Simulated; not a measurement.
# Phonons of GaP

GaP in the cubic space group F4̄3m, with a = 5.391 Å. The phonons were computed with LDA by linear response on a 4 × 4 × 4 mesh of wavevectors (a plane-wave cutoff of 420 eV and 8 × 8 × 8 k-points), at the computed lattice constants. Acoustic and optical branches have colours of their own.

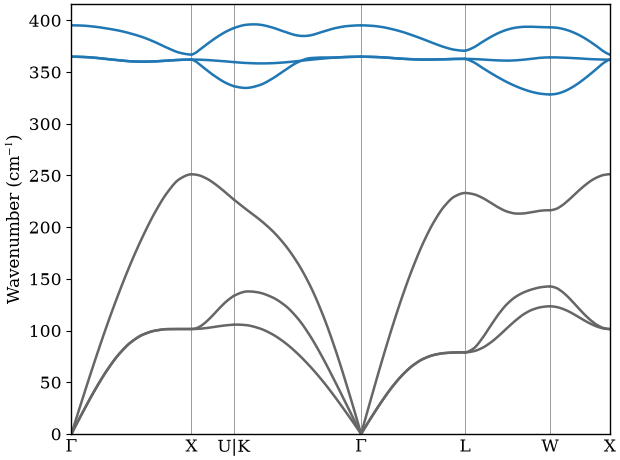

With two atoms in the primitive cell there are six branches, three of them acoustic. On the lines shown the spectrum ends at 396 cm⁻¹, between K and Γ, about 20 % of the way from K. Between 251 and 328 cm⁻¹ there are no modes; this gap parts the acoustic from the optical branches on these lines. The slopes of the acoustic branches next to Γ give speeds of sound towards X of 3.6 km/s for the two transverse waves and 5.9 km/s for the longitudinal one. The LO–TO splitting is included. It puts the highest mode at Γ, approached from X, at 395 cm⁻¹; without it all modes there would lie at 365 cm⁻¹ or below.

Cost of the run (DFPT phonons, LDA, GaP, 2 atoms, k-mesh 8×8×8, cutoff 420 eV, q-mesh 4×4×4): 46 s of wall time on 4 threads of Intel Xeon Platinum 8488C (Sapphire Rapids), shared host.
